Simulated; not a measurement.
# CH9BOSi2: single points with varied inputs, part 2 of 2

Gaussian basis; the settings change from run to run.

## Step 6: revPBE0/def2-SVP

Set apart from the defaults: coordinates scaled by 1.25, D3(BJ) dispersion, the search for lower states set to full.

File in.yaml:

```yaml
crystal:
  periodic: [false, false, false]
  atoms:
    - {symbol: C, position_ang: [-2.710662, 0.758849, 1.295918]}
    - {symbol: Si, position_ang: [-1.265565, 1.822261, -0.177129]}
    - {symbol: O, position_ang: [0.412279, 0.667454, -0.617216]}
    - {symbol: B, position_ang: [0.949816, -0.850930, -0.137816]}
    - {symbol: Si, position_ang: [3.139837, -1.786482, -1.019354]}
    - {symbol: H, position_ang: [-2.103877, 0.492467, 2.489380]}
    - {symbol: H, position_ang: [-3.176156, -0.416600, 0.780955]}
    - {symbol: H, position_ang: [-3.784533, 1.569728, 1.538398]}
    - {symbol: H, position_ang: [-0.628898, 3.410500, 0.539328]}
    - {symbol: H, position_ang: [-2.097326, 2.167114, -1.798937]}
    - {symbol: H, position_ang: [0.112932, -1.659399, 0.827951]}
    - {symbol: H, position_ang: [4.026039, -0.645559, -2.192710]}
    - {symbol: H, position_ang: [4.283112, -2.163869, 0.405584]}
    - {symbol: H, position_ang: [2.826877, -3.401911, -1.898228]}
basis:
  gaussian: {orbitals: def2-SVP}
hamiltonian: {xc: {name: revPBE0}, dispersion: d3bj}
scf: {lower_state_search: full}
```

Run with:

```bash
$ dft run in.yaml --threads 4 --pin off --events-out ev --progress --plain --max-ram 10444MiB
```

Log, cut to the lines that bear on the results:

```text
Functional definition: revPBE0
  name "revPBE0"
  cite "Zhang & Yang, Phys. Rev. Lett. 80, 890 (1998) doi:10.1103/PhysRevLett.80.890"
  cite "Adamo & Barone, J. Chem. Phys. 110, 6158 (1999) doi:10.1063/1.478522"
  cite "Perdew, Burke & Ernzerhof, Phys. Rev. Lett. 77, 3865 (1996) doi:10.1103/PhysRevLett.77.3865"
[...]
1369 factors; their error is unknown
[...]
mean field -19640.17492509 eV, -721.7631159083 hartree, gradient 3.7e-5 eV, S^2 0.000000; 0 other end points of the search recorded, 0 dependent functions left out
reference -19640.17497564 eV, -721.7631177661 hartree; 28, 28 occupied and 95, 95 virtual orbitals, 1369 factors
Total energy: -19640.85794476 eV, -721.7882164183 hartree
```

It took 1 s on 4 threads of Arm Neoverse V2, shared host.

## Step 7: SPW92/aug-cc-pVTZ

File in.yaml:

```yaml
crystal:
  periodic: [false, false, false]
  atoms:
    - {symbol: C, position_ang: [-2.168530, 0.607079, 1.036734]}
    - {symbol: Si, position_ang: [-1.012452, 1.457809, -0.141703]}
    - {symbol: O, position_ang: [0.329823, 0.533963, -0.493773]}
    - {symbol: B, position_ang: [0.759853, -0.680744, -0.110253]}
    - {symbol: Si, position_ang: [2.511870, -1.429186, -0.815483]}
    - {symbol: H, position_ang: [-1.683101, 0.393974, 1.991504]}
    - {symbol: H, position_ang: [-2.540924, -0.333280, 0.624764]}
    - {symbol: H, position_ang: [-3.027627, 1.255783, 1.230718]}
    - {symbol: H, position_ang: [-0.503118, 2.728400, 0.431463]}
    - {symbol: H, position_ang: [-1.677861, 1.733691, -1.439150]}
    - {symbol: H, position_ang: [0.090346, -1.327519, 0.662361]}
    - {symbol: H, position_ang: [3.220831, -0.516447, -1.754168]}
    - {symbol: H, position_ang: [3.426490, -1.731095, 0.324467]}
    - {symbol: H, position_ang: [2.261502, -2.721529, -1.518582]}
basis:
  gaussian: {orbitals: aug-cc-pVTZ}
hamiltonian: {xc: {name: SPW92}}
```

The command is unchanged.

Log:

```text
Functional definition: SPW92
  name "SPW92"
  cite "Dirac, Proc. Camb. Phil. Soc. 26, 376 (1930) doi:10.1017/S0305004100016108"
  cite "Slater, Phys. Rev. 81, 385 (1951) doi:10.1103/PhysRev.81.385"
  cite "Perdew & Wang, Phys. Rev. B 45, 13244 (1992) doi:10.1103/PhysRevB.45.13244"
  exchange = slater_x
  correlation = pw_c
1895 factors; their error is unknown
mean field evaluation 1: about -19552.6647 eV, gradient 8.8e1 eV
mean field evaluation 2: about -19507.4804 eV, gradient 1.6e2 eV
mean field evaluation 4: about -19568.2702 eV, gradient 1.6e1 eV
mean field evaluation 8: about -19568.8217 eV, gradient 2.5e-1 eV
mean field evaluation 16: about -19568.7867 eV, gradient 3.1e-4 eV
mean field -19568.78669282 eV, -719.1396467612 hartree, gradient 2.2e-5 eV, S^2 0.000000; 0 other end points of the search recorded, 0 dependent functions left out
reference -19568.78678556 eV, -719.1396501692 hartree; 28, 28 occupied and 417, 417 virtual orbitals, 1895 factors
Total energy: -19568.78678556 eV, -719.1396501692 hartree
```

Run time: 3.2 s. Hardware: 4 threads of Arm Neoverse V2, shared host; peak memory 0.97 GiB.

## Step 8: HSE06/aug-pcseg-2

Set apart from the defaults: relativity set to scalar.

Changes to in.yaml since step 7:

```diff
@@ -18,3 +18,3 @@
 basis:
-  gaussian: {orbitals: aug-cc-pVTZ}
-hamiltonian: {xc: {name: SPW92}}
+  gaussian: {orbitals: aug-pcseg-2}
+hamiltonian: {xc: {name: HSE06}, pseudopotentials: {relativity: scalar}}
```

The command is unchanged.

Log, cut to the lines that bear on the results:

```text
Functional definition: HSE06
  name "HSE06"
  cite "Heyd, Scuseria & Ernzerhof, J. Chem. Phys. 118, 8207 (2003) doi:10.1063/1.1564060"
  cite "Krukau, Vydrov, Izmaylov & Scuseria, J. Chem. Phys. 125, 224106 (2006) doi:10.1063/1.2404663"
  cite "Heyd & Scuseria, J. Chem. Phys. 120, 7274 (2004) doi:10.1063/1.1668634"
  cite "Ernzerhof & Perdew, J. Chem. Phys. 109, 3313 (1998) doi:10.1063/1.476928"
  cite "Perdew, Burke & Ernzerhof, Phys. Rev. Lett. 77, 3865 (1996) doi:10.1103/PhysRevLett.77.3865"
  parent pbe
[...]
  # The whole range is PBE's own exchange, as in plane waves. The composition of these papers is wPBEh.
[...]
1836 factors; their error is unknown
232 factors; integrals over basis functions are off by at most 2.2e-6 eV
[...]
mean field -19686.49787624 eV, -723.4654529642 hartree, gradient 2.3e-5 eV, S^2 0.000000; 0 other end points of the search recorded, 0 dependent functions left out
reference -19686.49795700 eV, -723.4654559322 hartree; 28, 28 occupied and 417, 417 virtual orbitals, 1836 factors
Total energy: -19686.49795700 eV, -723.4654559322 hartree
Relativity: scalar
```

Run time: 8.5 s. Hardware: 4 threads of Arm Neoverse V2, shared host; peak memory 1.6 GiB.

## Step 9: LC-wPBE/aug-cc-pVDZ

Options: unrestricted orbitals, a grid of angular degree 23, high accuracy.

Changes to in.yaml since step 8:

```diff
@@ -18,3 +18,6 @@
 basis:
-  gaussian: {orbitals: aug-pcseg-2}
-hamiltonian: {xc: {name: HSE06}, pseudopotentials: {relativity: scalar}}
+  gaussian: {orbitals: aug-cc-pVDZ, final_grid: {core_spheres: 8, valence_spheres: 7, degree: 23}}
+magnetization: {spin_polarized: true, initial_magnetization: 0}
+hamiltonian: {xc: {name: LC-wPBE}}
+accuracy: high
+output: {forces: true}
```

Launched as before.

Log, cut to the lines that bear on the results:

```text
Functional definition: LC-wPBE
  name "LC-wPBE"
  cite "Vydrov & Scuseria, J. Chem. Phys. 125, 234109 (2006) doi:10.1063/1.2409292"
  cite "Heyd & Scuseria, J. Chem. Phys. 120, 7274 (2004) doi:10.1063/1.1668634"
  cite "Ernzerhof & Perdew, J. Chem. Phys. 109, 3313 (1998) doi:10.1063/1.476928"
  cite "Perdew, Burke & Ernzerhof, Phys. Rev. Lett. 77, 3865 (1996) doi:10.1103/PhysRevLett.77.3865"
  parent pbe
[...]
4068 factors; integrals over basis functions are off by at most 3.9e-9 eV
1224 factors; integrals over basis functions are off by at most 1.9e-9 eV
[...]
mean field -19656.75231421 eV, -722.3723237219 hartree, gradient 6.5e-8 eV, S^2 0.000000; 0 other end points of the search recorded, 0 dependent functions left out
[...]
reference -19656.75231421 eV, -722.3723237219 hartree; 28, 28 occupied and 176, 176 virtual orbitals, 4068 factors
[...]
Atom 4 at     2.511870    -1.429186    -0.815483 Å, force    -0.091254     0.042813     0.035348 eV/Å
Atom 5 at    -1.683101     0.393974     1.991504 Å, force     0.069632    -0.024318     0.127055 eV/Å
Atom 6 at    -2.540924    -0.333280     0.624764 Å, force    -0.048360    -0.124523    -0.061135 eV/Å
Atom 7 at    -3.027627     1.255783     1.230718 Å, force    -0.099805     0.076465     0.021998 eV/Å
Atom 8 at    -0.503118     2.728400     0.431463 Å, force     0.054383     0.114467     0.052651 eV/Å
Atom 9 at    -1.677861     1.733691    -1.439150 Å, force    -0.056319     0.020578    -0.123510 eV/Å
Atom 10 at     0.090346    -1.327519     0.662361 Å, force    -0.075969    -0.043314     0.071723 eV/Å
Atom 11 at     3.220831    -0.516447    -1.754168 Å, force     0.048348     0.079504    -0.073362 eV/Å
Atom 12 at     3.426490    -1.731095     0.324467 Å, force     0.069281    -0.017683     0.091475 eV/Å
Atom 13 at     2.261502    -2.721529    -1.518582 Å, force    -0.025214    -0.097735    -0.057412 eV/Å
Dipole moment:    -0.424793     0.130089     0.197710 e Å
```

Run time: 12 s. Hardware: 4 threads of Arm Neoverse V2, shared host; peak memory 1.6 GiB.

Largest force 1.085 eV/Å, dipole 2.34 D, ⟨S²⟩ 0.000.

## Step 10: wB97M-V/cc-pVTZ-DK

Options: atoms shaken by 0.03 Å, high accuracy.

File in.yaml:

```yaml
crystal:
  periodic: [false, false, false]
  atoms:
    - {symbol: C, position_ang: [-2.140611, 0.586008, 1.042035]}
    - {symbol: Si, position_ang: [-1.030292, 1.463823, -0.120885]}
    - {symbol: O, position_ang: [0.337677, 0.504339, -0.392470]}
    - {symbol: B, position_ang: [0.782359, -0.716814, -0.136375]}
    - {symbol: Si, position_ang: [2.493514, -1.450018, -0.800864]}
    - {symbol: H, position_ang: [-1.722964, 0.344679, 1.953262]}
    - {symbol: H, position_ang: [-2.537934, -0.302418, 0.631426]}
    - {symbol: H, position_ang: [-3.047448, 1.195070, 1.271109]}
    - {symbol: H, position_ang: [-0.509470, 2.717109, 0.473688]}
    - {symbol: H, position_ang: [-1.601894, 1.756753, -1.465820]}
    - {symbol: H, position_ang: [0.050961, -1.367521, 0.666834]}
    - {symbol: H, position_ang: [3.185701, -0.549172, -1.770580]}
    - {symbol: H, position_ang: [3.403140, -1.703468, 0.367338]}
    - {symbol: H, position_ang: [2.275191, -2.706106, -1.510873]}
basis:
  gaussian: {orbitals: cc-pVTZ-DK}
hamiltonian: {xc: {name: wB97M-V}}
accuracy: high
output: {forces: true}
```

Same command.

Log, cut to the lines that bear on the results:

```text
Functional definition: wB97M-V
  name "wB97M-V"
  cite "Mardirossian & Head-Gordon, J. Chem. Phys. 144, 214110 (2016) doi:10.1063/1.4952647"
  cite "Becke, J. Chem. Phys. 107, 8554 (1997) doi:10.1063/1.475007"
  cite "Vydrov & Van Voorhis, J. Chem. Phys. 133, 244103 (2010) doi:10.1063/1.3521275"
  # Of w^i u^j: cxij and so on, Table III.
[...]
  gx(w, u) = 1 - cx + cx01*u + cx10*w
  gss(w, u) = css00 + css04*u^4 + css10*w + css20*w^2 + css43*w^4*u^3
  gos(w, u) = cos00 + cos10*w + (cos20 + cos21*u)*w^2 + (cos60 + cos61*u)*w^6
[...]
      + integral(e_c_pw_mod_opposite_spin*gos(b97_w_opposite, b97_u_opposite)) + vv10(b, c)
5116 factors; integrals over basis functions are off by at most 2.4e-8 eV
658 factors; integrals over basis functions are off by at most 2.0e-9 eV
[...]
Atom 4 at     2.493514    -1.450018    -0.800864 Å, force     0.852042     0.304194    -0.128146 eV/Å
Atom 5 at    -1.722964     0.344679     1.953262 Å, force     1.196220    -0.420750     1.916829 eV/Å
Atom 6 at    -2.537934    -0.302418     0.631426 Å, force    -0.282932    -1.117655    -0.617935 eV/Å
Atom 7 at    -3.047448     1.195070     1.271109 Å, force     0.646367    -0.147154    -0.195193 eV/Å
Atom 8 at    -0.509470     2.717109     0.473688 Å, force    -0.069885    -0.048053    -0.074769 eV/Å
Atom 9 at    -1.601894     1.756753    -1.465820 Å, force    -0.015342    -0.135141     0.299096 eV/Å
Atom 10 at     0.050961    -1.367521     0.666834 Å, force     0.745065     0.197676    -0.740789 eV/Å
Atom 11 at     3.185701    -0.549172    -1.770580 Å, force    -0.029075    -0.052812     0.187896 eV/Å
Atom 12 at     3.403140    -1.703468     0.367338 Å, force    -0.169062     0.011629    -0.255699 eV/Å
Atom 13 at     2.275191    -2.706106    -1.510873 Å, force    -0.073703    -0.479436    -0.113647 eV/Å
Dipole moment:    -0.467850     0.164248     0.151064 e Å
```

Run time: 67 s. Hardware: 4 threads of Arm Neoverse V2, shared host; peak memory 3.1 GiB.

Largest force 2.770 eV/Å, dipole 2.49 D.

## Step 11: The runs in one table

```tsv
level	charge	multiplicity	geometry	functions	energy (eV)	time
CCSD/6-31G	0	1	relaxed	71	-19614.787	0.7 s
HSE06/6-31G	0	1	relaxed	71	-19647.999	3.6 s
B2PLYP/def2-SVP	0	1	shaken	123	-19639.301	4.2 s
PBE/def2-TZVPD	0	1	relaxed	281	-19652.967	3.1 s
revPBE0/def2-SVP	0	1	scaled	123	-19640.858	1 s
SPW92/aug-cc-pVTZ	0	1	relaxed	445	-19568.787	3.2 s
HSE06/aug-pcseg-2	0	1	relaxed	445	-19686.498	8.5 s
LC-wPBE/aug-cc-pVDZ	0	1	relaxed	204	-19656.752	12 s
wB97M-V/cc-pVTZ-DK	0	1	shaken	284	-19697.454	67 s
```

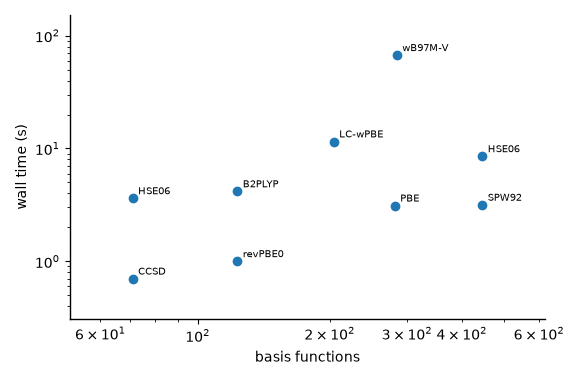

Wall time against the number of basis functions (shared host).

## Step 12: What came out

This closing draws on all 2 parts.

| quantity | value |
| --- | --- |
| runs | 9 |
| quickest | CCSD/6-31G, 0.7 s |
| slowest | wB97M-V/cc-pVTZ-DK, 67 s |
| spread of total energies, same state and geometry | 117.7 eV |
| dipole, same state and geometry | 2.34 to 3.05 D |

What this shows: wB97M-V/cc-pVTZ-DK took 96 times as long as CCSD/6-31G. The jobs differ in tasks and options as well as level. The totals spread over 118 eV; they can't be compared across methods or bases. Some of these runs are scalar-relativistic and others not, which shifts the totals of all-electron atoms past neon by eV; core potentials, where a basis has them, take the core out of the total altogether. At the PBE0-D4/def2-TZVP geometry and in the same state, runs without warnings or point charges leave forces up to 2.16 eV/Å (HSE06/6-31G), against 10.4 eV/Å where the atoms were moved. At that geometry and state the dipole changes by 31 % between the lowest and highest value.
